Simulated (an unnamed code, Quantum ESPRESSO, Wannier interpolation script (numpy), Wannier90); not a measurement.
# FePt: Hall response at cheaper and tighter settings, part 2 of 2

Cheaper and tighter settings are run for FePt. Which results move, and what do they cost?

unnamed code; PBE, plane waves, spinors with spin–orbit coupling; Wannier interpolation.

So far. Step 5 (SCF on spinors, the unnamed code): Against the run before, the free energy moves by -539 meV an atom. Step 6 (Wannier functions): The run wrote the overlaps, projections and energies for the next step.

## (7) Berry-phase sums

Level of this step: Wannier interpolation of PBE plane-wave DFT on spinors with spin-orbit coupling, norm-conserving fully relativistic potentials; rigid bands, intrinsic parts; majority spin along the axis (Wannier interpolation script (numpy)).

The script again builds its own model from the overlaps and sums it.

File berry.in:

```
seed = w
model = projections
fermi_energy = 20.68937
temperature = 300
threads = 16
electrons = 18
moments = 0.000 -0.000 2.866  0.000 0.000 0.369
meshes = 35 35 28  75 75 60  110 110 88
reduce_mesh = true
outer_window = 10.92 63.54
frozen_window = 10.92 23.69
subspace_iterations = 15
spread_steps = 150
start = atomic
broadening = 0.1
plane = -0.0 -0.5 -0.5  0 1 0  0 0 1
plane_points = 61
node_window = 0.2
node_mesh = 14
tight_binding_limit = true
bands_file = bands.tsv
path = 0 0 0  0 0.5 0  0.5 0.5 0  0 0 0  0 0 0.5  0 0.5 0.5
check_window = 1.5
```

Started as:

```bash
$ python berry.py berry.in
```

Numbers of over 12 decimals in the logs are rounded to 6 here.

The program printed:

```text
Wannier interpolation of Berry-phase quantities

 bands 88, functions 36, k-points 100 (5 5 4), neighbours 6
 states in the outer window: 64 to 71; frozen: 20 to 24
 subspace: Omega_I = 24.9443 A^2 after 15 iterations; least singular value of the projections 6.51e-02; spread descent 59 steps; share on the trial orbitals 0.9888
 total spread 40.4580 A^2
   n      centre (A)                     spread (A^2)
   1    0.0000    0.0001    0.0001     1.3926
   2   -0.0001   -0.0001    0.0001     1.4051
   3    0.0000    0.0000   -0.0001     1.6691
   4    0.0000    0.0000   -0.0002     1.7526
   5    0.0000    0.0000    0.0000     1.6313
   6    0.0001    0.0000    0.0000     1.6795
[...]
sums are averaged over 16 operations of the point group (8 with time reversal)
 Fermi level of the model for 18 electrons at 300 K: 20.7518 eV (+62 meV from the typed one)

 bands on the path within 1.5 eV of the Fermi level: miss against the run's own, r.m.s. 18.9 meV, largest 166 meV (1097 levels)
 model ready after 11 s

 anomalous Hall conductivity at the Fermi level (S/cm)
   mesh            T = 0: yz          zx          xy    |  T: yz          zx          xy       seconds   points summed
   35   35   28          0.0         0.0      -855.2  |         0.0         0.0      -823.1       6.0     34300
   75   75   60          0.0         0.0      -827.1  |         0.0         0.0      -830.0       4.9     28800
  110  110   88          0.0         0.0      -842.5  |         0.0         0.0      -827.2      18.0     93600
 mesh 35 35 28: spin Hall z:xy x:yz y:zx     355.8     889.7     298.0; orbital    1618.4    1384.7    1567.5; Nernst   0.000   0.000  -0.561
 mesh 75 75 60: spin Hall z:xy x:yz y:zx     350.8     935.5     291.0; orbital    1600.1    1430.7    1569.9; Nernst   0.000   0.000  -0.293
 mesh 110 110 88: spin Hall z:xy x:yz y:zx     349.2     953.8     291.0; orbital    1601.7    1437.7    1575.7; Nernst   0.000   0.000  -0.647
 without the off-diagonal position elements, mesh 75 75 60, at T:         0.0         0.0      -820.1
 largest part removed by the averaging on the shifted mesh 35 35 28 (noise of model and mesh): ahc 2, shc 100, ohc 73

 at the Fermi level, T = 300 K: states below 18.000, density of states 1.340 /eV a cell
 anomalous Nernst conductivity yz zx xy (A/(m K)):     0.000     0.000    -0.647
 plasma energies xx yy zz (eV):    6.416    6.416    5.553
 spin moment of the model (muB):    0.000    0.000    3.342
 orbital moment about the atoms (muB):   0.0000   0.0000   0.1369
 spin Hall conductivity ((hbar/e) S/cm); rows current, columns field
   x         0.0        0.0        0.0
             0.0        0.0      953.8
             0.0     -291.0        0.0
   y         0.0        0.0     -953.8
             0.0        0.0        0.0
           291.0        0.0        0.0
   z         0.0      349.2        0.0
          -349.2        0.0        0.0
             0.0        0.0        0.0
 orbital (atom-centred) Hall conductivity ((hbar/e) S/cm); rows current, columns field
   x         0.0        0.0        0.0
             0.0        0.0     1437.7
             0.0    -1575.7        0.0
   y         0.0        0.0    -1437.7
             0.0        0.0        0.0
          1575.7        0.0        0.0
   z         0.0     1601.7        0.0
         -1601.7        0.0        0.0
             0.0        0.0        0.0
[...]
curvature map on 61 x 61 points: largest |Omega| x y z (A^2)        0.0      249.8      391.1

 touching points of neighbouring bands within 0.2 eV: 9 found (3 s; the search isn't exhaustive)
    k (fractional)              lower band  E-EF (eV)  Chern number
   0.2594   0.2594   0.1165       18       0.189 line or unresolved
  -0.2594  -0.2594  -0.1165       18       0.189 line or unresolved
   0.2594   0.2594  -0.1165       18       0.189 line or unresolved
  -0.2594   0.2594   0.1165       18       0.189 line or unresolved
   0.2594  -0.2594   0.1165       18       0.189 line or unresolved
  -0.2594  -0.2594   0.1165       18       0.189 line or unresolved
   0.2594  -0.2594  -0.1165       18       0.189 line or unresolved
  -0.2594   0.2594  -0.1165       18       0.189 line or unresolved
   0.0000   0.0000  -0.2035       19       0.095       +1

 done after 51 s
```

The job ended after 52 s (16 threads of Intel Xeon 6975P-C (Granite Rapids), shared host; peak memory 0.46 GiB).

Counting electrons on the dense mesh moves the Fermi energy by +62 meV from the typed one; the mesh and smearing of the self-consistent run and the miss of the model all enter. All sums of the script use the moved value.

The model follows the run's bands within 1.5 eV of the Fermi energy to 19 meV r.m.s. and 166 meV at worst, inside the 50 and 400 meV that were set as limits.

On the meshes from coarse to fine the Hall conductivity along the spin axis at 300 K reads -823, -830 and -827 S/cm. The last step changes it by under 1 %, so at the Fermi energy the sum has settled for this model.

On the meshes from coarse to fine the spin Hall component z:xy at 300 K reads 356, 351 and 349 (hbar/e) S/cm. The last step changes it by under 1 %, so at the Fermi energy the sum has settled for this model.

## (8) The state with spin–orbit coupling, the unnamed code

The chain is run anew with the cutoff, the self-consistent mesh, the Wannier mesh and the top of the frozen window raised together, so their effects aren't told apart.

Starting order: parallel moments, majority spin along (0.00, 0.00, 1.00).

File input.yaml:

```yaml
crystal:
  lattice:
    - [2.7235, 0.0, 0.0]
    - [0.0, 2.7235, 0.0]
    - [0.0, 0.0, 3.72]
  atoms:
    - { symbol: Fe, position: [0.0, 0.0, 0.0], spin: 2.8, spin_axis: [0.0, 0.0, 1.0] }
    - { symbol: Pt, position: [0.5, 0.5, 0.5] }
kpoints:
  mp_grid: { grid: [10, 10, 7] }
  band_path:
    path:
      - [0.0, 0.0, 0.0]
      - [0.0, 0.5, 0.0]
      - [0.5, 0.5, 0.0]
      - [0.0, 0.0, 0.0]
      - [0.0, 0.0, 0.5]
      - [0.0, 0.5, 0.5]
    npoints: 15
scf:
  occupations: { method: fermi_dirac, width: 0.05 }
  n_extra_bands: 20
  max_iter: 120
hamiltonian:
  xc: pbe
  pseudopotentials: { kind: nc_fr }
magnetization:
  noncollinear: true
  spin_orbit: true
basis:
  ecutwfc: 1220.0
output:
  write_bands: true
  eigenvalues: true
checkpoint:
  write: ck
```

Started as:

```bash
$ dft run input.yaml --threads 16 --pin off --max-ram 30720MiB --backend cpu --events-out ev --progress --plain --runs-dir out
```

The program printed:

```text
[...]
Crystal: 2 atoms, lattice volume = 27.593 Å³
Basis set: ecut = 1220 eV, 2653 PW (Γ)
Bands: 54, of which v1, the nominal top of the filled ones, is band 34 counted from 1 (33 counted from 0)
Symmetry: 8 space group operations + 8 with time reversal
[...]
k-points: 84 of 700 (time reversal used)
[...]
k-point 0: bands = [... 30 lower, 20.0095, 20.1499, 20.2361, 20.6264, 21.4812, 22.4102, 22.5634, 22.6490, ... 16 higher]
  k-point 1: bands = [... 30 lower, 19.7531, 20.0352, 20.1972, 20.4697, 21.2476, 21.6573, 22.1009, 22.2446, ... 16 higher]
  k-point 2: bands = [... 30 lower, 19.4286, 19.6723, 19.7480, 20.0015, 20.1159, 20.2951, 21.3362, 21.7046, ... 16 higher]
  k-point 83: bands = [... 30 lower, 19.6205, 19.7758, 21.2800, 21.6258, 21.7460, 22.5986, 26.2067, 27.0048, ... 16 higher]
[key lines of the parts left out:]
SCF converged after 13 iterations
Magnetization: |M| = 3.3364 μB,  M = (+0.0000, -0.0000, +3.3364) μB
Free energy (F): -6970.388930 eV
Fermi energy:    20.788202 eV
```

Run time: 8 s. Hardware: 16 threads; peak memory 2 GiB.

This step gave:

* Fermi energy: 20.79 eV
* magnetization: 3.336 μB

The run ends ferromagnetic, in the typed pattern.

Against the run before, the free energy moves by -89 meV an atom.

## (9) The Wannier set

The Wannier step is made anew for this run.

Trial orbitals: Fe 4s, Fe 4p, Fe 3d, Pt 6s, Pt 6p and Pt 5d (36 spinor functions). The windows are counted from the Fermi energy of the run before: outer to 43.2 eV above it, frozen to 4.0 eV.

input.yaml, the sections that differ from step 8:

```yaml
kpoints:
  mp_grid: { grid: [10, 10, 7] }
checkpoint:
  read: ck
  post_process_only: true
output:
  wannier:
    kmesh: [6, 6, 5]
    projections:
      - { species: Fe, l: s, shell: 4 }
      - { species: Fe, l: p, shell: 4 }
      - { species: Fe, l: d, shell: 3 }
      - { species: Pt, l: s, shell: 6 }
      - { species: Pt, l: p, shell: 6 }
      - { species: Pt, l: d, shell: 5 }
    seedname: w
    disentanglement:
      window: [10.92, 64.04]
      frozen_window: [10.92, 24.79]
      conv_tol: 1.0e-07
      mix: 1.0
    minimise: true
    conv_tol: 1.0e-05
    max_iter: 1500
    write_tb: true
    ahc: { kmesh: [18, 18, 15], sigma_tolerance_s_per_cm: 50.0 }
# crystal, scf, hamiltonian, magnetization, basis: as in step 8
```

The program printed:

```text
[...]
Fe: the file doesn't list 4p, so it is added from the neutral free atom
Pt: the file doesn't list 6p, so it is added from the neutral free atom
[...]
Crystal: 2 atoms, lattice volume = 27.593 Å³
Basis set: ecut = 1220 eV, 2653 PW (Γ)
Bands: 54, of which v1, the nominal top of the filled ones, is band 34 counted from 1 (33 counted from 0)
Symmetry: 8 space group operations + 8 with time reversal
[...]
WARN: <dir> 852 periodic images of 792 elements of H(R) lie 4.88e-4 to 1.95e-3 Å beyond their element's nearest image, near the 9.77e-4 Å window within which an element is shared among its images; whether they share it moves the interpolated H(k) by 8.6e-3 eV (Frobenius norm, root mean square over the Brillouin zone); at the model's own mesh points H(k) does not change
[key lines of the parts left out:]
Magnetization: |M| = 3.3364 μB,  M = (+0.0000, -0.0000, +3.3364) μB
Free energy (F): -6970.388930 eV
Fermi energy:    20.788202 eV
```

It took 28 s on 16 threads; peak memory 3.1 GiB; 5.4 min of CPU time.

Numbers from this step:

| Property | Result |
| --- | --- |
| gauge-invariant spread | 25.50 Å² |
| total spread | 32.05 Å² |
| line searches of the spread | 42 |
| subspace iterations | 115 |
| mean miss of frozen states between mesh points | 0.003900 eV |

The run warns that some states missed the solver's threshold; the test on the path below shows whether that reached the model.

## (10) Sums over the zone

The script again builds its own model from the overlaps and sums it.

File berry.in:

```
seed = w
model = projections
fermi_energy = 20.78820
temperature = 300
threads = 16
electrons = 18
moments = 0.000 -0.000 2.855  0.000 -0.000 0.361
meshes = 36 36 30  72 72 60  108 108 90
reduce_mesh = true
outer_window = 10.92 63.54
frozen_window = 10.92 24.79
subspace_iterations = 15
spread_steps = 150
start = atomic
broadening = 0.1
plane = -0.5 -0.5 -0.0  1 0 0  0 1 0
plane_points = 61
node_window = 0.2
node_mesh = 14
tight_binding_limit = true
bands_file = bands.tsv
path = 0 0 0  0 0.5 0  0.5 0.5 0  0 0 0  0 0 0.5  0 0.5 0.5
check_window = 1.5
```

Started as:

```bash
$ python berry.py berry.in
```

The program printed:

```text
Wannier interpolation of Berry-phase quantities

 bands 88, functions 36, k-points 180 (6 6 5), neighbours 6
 states in the outer window: 62 to 71; frozen: 20 to 24
 subspace: Omega_I = 25.6077 A^2 after 15 iterations; least singular value of the projections 6.46e-02; spread descent 62 steps; share on the trial orbitals 0.9903
 total spread 41.6048 A^2
   n      centre (A)                     spread (A^2)
   1    0.0000    0.0000    0.0000     1.4262
   2    0.0000    0.0000    0.0000     1.4412
   3    0.0000    0.0000    0.0000     1.7518
   4    0.0000    0.0000    0.0000     1.8206
   5    0.0000    0.0000    0.0000     1.6995
   6    0.0000    0.0000    0.0000     1.7633
[...]
sums are averaged over 16 operations of the point group (8 with time reversal)
 Fermi level of the model for 18 electrons at 300 K: 20.7604 eV (-28 meV from the typed one)

 bands on the path within 1.5 eV of the Fermi level: miss against the run's own, r.m.s. 3.9 meV, largest 20 meV (1096 levels)
 model ready after 19 s

 anomalous Hall conductivity at the Fermi level (S/cm)
   mesh            T = 0: yz          zx          xy    |  T: yz          zx          xy       seconds   points summed
   36   36   30          0.0         0.0      -840.7  |         0.0         0.0      -849.6       6.2     38880
   72   72   60          0.0         0.0      -839.4  |         0.0         0.0      -840.9       5.8     35280
  108  108   90          0.0         0.0      -802.6  |         0.0         0.0      -855.0      15.1     99000
 mesh 36 36 30: spin Hall z:xy x:yz y:zx     344.8     956.3     272.9; orbital    1567.0    1387.1    1574.8; Nernst   0.000   0.000   0.029
 mesh 72 72 60: spin Hall z:xy x:yz y:zx     332.2     957.6     282.4; orbital    1562.3    1391.4    1573.6; Nernst   0.000   0.000  -0.351
 mesh 108 108 90: spin Hall z:xy x:yz y:zx     333.7     954.0     282.9; orbital    1562.5    1412.1    1571.7; Nernst   0.000   0.000  -0.576
 without the off-diagonal position elements, mesh 72 72 60, at T:         0.0         0.0      -831.5
 largest part removed by the averaging on the shifted mesh 36 36 30 (noise of model and mesh): ahc 1, shc 67, ohc 59

 at the Fermi level, T = 300 K: states below 18.000, density of states 1.338 /eV a cell
 anomalous Nernst conductivity yz zx xy (A/(m K)):     0.000     0.000    -0.576
 plasma energies xx yy zz (eV):    6.323    6.323    5.539
 spin moment of the model (muB):    0.000    0.000    3.337
 orbital moment about the atoms (muB):   0.0000   0.0000   0.1356
 spin Hall conductivity ((hbar/e) S/cm); rows current, columns field
   x         0.0        0.0        0.0
             0.0        0.0      954.0
             0.0     -282.9        0.0
   y         0.0        0.0     -954.0
             0.0        0.0        0.0
           282.9        0.0        0.0
   z         0.0      333.7        0.0
          -333.7        0.0        0.0
             0.0        0.0        0.0
 orbital (atom-centred) Hall conductivity ((hbar/e) S/cm); rows current, columns field
   x         0.0        0.0        0.0
             0.0        0.0     1412.1
             0.0    -1571.7        0.0
   y         0.0        0.0    -1412.1
             0.0        0.0        0.0
          1571.7        0.0        0.0
   z         0.0     1562.5        0.0
         -1562.5        0.0        0.0
             0.0        0.0        0.0
[...]
curvature map on 61 x 61 points: largest |Omega| x y z (A^2)        0.0        0.0       18.2

 touching points of neighbouring bands within 0.2 eV: 3 found (3 s; the search isn't exhaustive)
    k (fractional)              lower band  E-EF (eV)  Chern number
  -0.4142   0.3684   0.0000       16      -0.189 line or unresolved
   0.3682  -0.4140   0.0000       16      -0.194 line or unresolved
   0.0000   0.0000  -0.2040       19       0.079       +1

 done after 58 s
```

The job ended after 59 s (16 threads; peak memory 0.7 GiB).

Counting electrons on the dense mesh moves the Fermi energy by -28 meV from the typed one; the mesh and smearing of the self-consistent run and the miss of the model all enter. All sums of the script use the moved value.

The model follows the run's bands within 1.5 eV of the Fermi energy to 3.9 meV r.m.s. and 20 meV at worst, inside the 50 and 400 meV that were set as limits.

On the meshes from coarse to fine the Hall conductivity along the spin axis at 300 K reads -850, -841 and -855 S/cm. The last step changes it by about 2 %, so at the Fermi energy the sum has settled for this model.

On the meshes from coarse to fine the spin Hall component z:xy at 300 K reads 345, 332 and 334 (hbar/e) S/cm. The last step changes it by under 1 %, so at the Fermi energy the sum has settled for this model.

## (11) Side by side

| run | Hall conductivity along the spin axis (S/cm) | spin Hall conductivity ((hbar/e) S/cm) | miss along the path near the Fermi energy, r.m.s. (eV) | core-minutes |
| --- | --- | --- | --- | --- |
| 860 eV, SCF 6×6×5, Wannier 4×4×3 | -784 | 342 | 0.0278 | – |
| 980 eV, SCF 8×8×6, Wannier 5×5×4 | -827 | 349 | 0.0189 | 18 |
| 1220 eV, SCF 10×10×7, Wannier 6×6×5 | -855 | 334 | 0.00387 | 25 |

The runs together. Table of anomalous Hall conductivity by shift of the Fermi energy, zero at the neutral filling:

| shift of the Fermi energy (eV) | 860 eV, SCF 6×6×5, Wannier 4×4×3 (S/cm) | 980 eV, SCF 8×8×6, Wannier 5×5×4 (S/cm) | 1220 eV, SCF 10×10×7, Wannier 6×6×5 (S/cm) |
| --- | --- | --- | --- |
| -1.4 | -1356 | -1371 | -1403 |
| -1.2 | -1251 | -1387 | -1455 |
| -1.0 | -1925 | -1646 | -1725 |
| -0.8 | -2055 | -2026 | -2138 |
| -0.6 | -1986 | -2072 | -2273 |
| -0.4 | -1217 | -1288 | -1318 |
| -0.2 | -934 | -1059 | -1043 |
| 0.0 | -784 | -827 | -855 |
| 0.2 | -686 | -672 | -696 |
| 0.4 | -421 | -384 | -370 |
| 0.6 | -18.4 | 127 | 126 |
| 0.8 | 36.9 | -64.1 | -94.4 |
| 1.0 | 71.8 | 250 | 169 |
| 1.2 | 1302 | 1165 | 1163 |
| 1.4 | 949 | 1066 | 1066 |

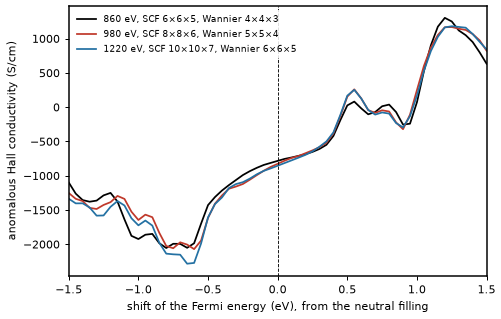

Anomalous Hall conductivity, plotted against shift of the Fermi energy.

## (12) Summary of results

```json
{
 "Hall conductivity along the spin axis, 860 eV, SCF 6×6×5, Wannier 4×4×3": "-784 S/cm",
 "Hall conductivity along the spin axis, 980 eV, SCF 8×8×6, Wannier 5×5×4": "-827 S/cm",
 "Hall conductivity along the spin axis, 1220 eV, SCF 10×10×7, Wannier 6×6×5": "-855 S/cm"
}
```

From the first to the last of the runs compared the Hall conductivity along the spin axis goes from -784 to -855 S/cm; the last two runs agree within 4 %. The spin Hall value goes 342 → 349 → 334. Some of the Wannier steps also ran the program's own minimisation, which adds to their cost and isn't used in the sums. Even the last cutoff lies under the one recommended for the potentials. The net moment goes 3.34 → 3.36 → 3.34 μB, and the miss along the path 28 → 19 → 3.9 meV. Only the intrinsic part is computed; wherever there are carriers, scattering adds side-jump and skew parts of either sign. The typed magnetic state was kept.

Computed beside measured (sizes):

| run | computed (S/cm) | measured | ratio |
| --- | --- | --- | --- |
| 860 eV, SCF 6×6×5, Wannier 4×4×3 | 784 | 1267 | 0.62 |
| 980 eV, SCF 8×8×6, Wannier 5×5×4 | 827 | 1267 | 0.65 |
| 1220 eV, SCF 10×10×7, Wannier 6×6×5 | 855 | 1267 | 0.67 |

How well it matches: The last run gives 0.67 of the measured value, the right size but not more. The cited paper computes 818 S/cm itself, close to the value here, so the miss is not peculiar to this run. The measured part still holds the side jump, and samples differ; the intrinsic part is sensitive to where the functional puts states near the Fermi energy.

[Logs and program files are shortened in this print: banners, set-up blocks, solver, clock and traceback lines can be left out without a mark of their own.]

[Logs are printed without paths, hosts, clocks, repeated set-up lines and the standing remarks that a program may print on its own settings, such as how far it seeks lower states.]

[Hosts, paths, dates, database ids (printed as entryN), source tags and the programs' standing remarks are cut or masked in the printed files.]

[Where a cell is said to come from a database of computed structures, the database is the Materials Project.]

[Lattice constants of own cells that a recipe calls measured were typed without a cited source.]

[This study's Quantum ESPRESSO runs used version 7.5.]
